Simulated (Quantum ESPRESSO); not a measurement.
# How volume changes the magnetism of BaMn₂Sb₂

BaMn₂Sb₂ (space group I4/mmm, No. 139), a = 4.530 Å and c = 12.944 Å. Three magnetic states were followed over a range of volumes, calculated in Quantum ESPRESSO with the PBE functional (a plane-wave cutoff of 544 eV and 8 × 8 × 8 k-points); the cell was scaled and nothing relaxed.

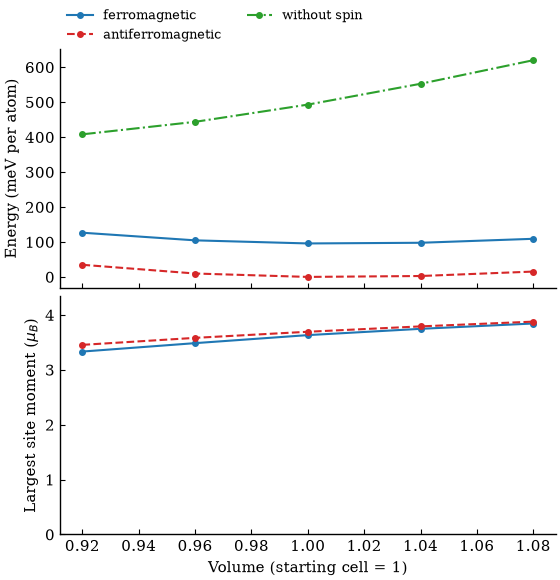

In the antiferromagnetic state all 4 magnetic neighbours at 3.20 Å are antiparallel. Of the states tried, the antiferromagnetic one is lowest at every volume. In the antiferromagnetic state the largest moment grows from 3.45 to 3.88 μB as the cell expands from 0.92 to 1.08. The measured Néel temperature is about 450 K (arXiv:2402.06432); whether that order has the same pattern isn't checked here. The cell is a computed one from the Materials Project, not a measured one.

Wall times in the study that this comes from, which may hold more runs than are used here (Quantum ESPRESSO's pw.x, SCF, BaMn2Sb2, 5 atoms, k-mesh 8×8×8, cutoff 544.2 eV), all on 8 MPI ranks of Arm Neoverse V1, shared host:

| level | runs | wall time |
| --- | --- | --- |
| PBE, spin-polarised | 10 | 3 to 3.5 min each |
| PBE | 5 | 83 to 97 s each |

[This study's Quantum ESPRESSO runs used version 7.5.]
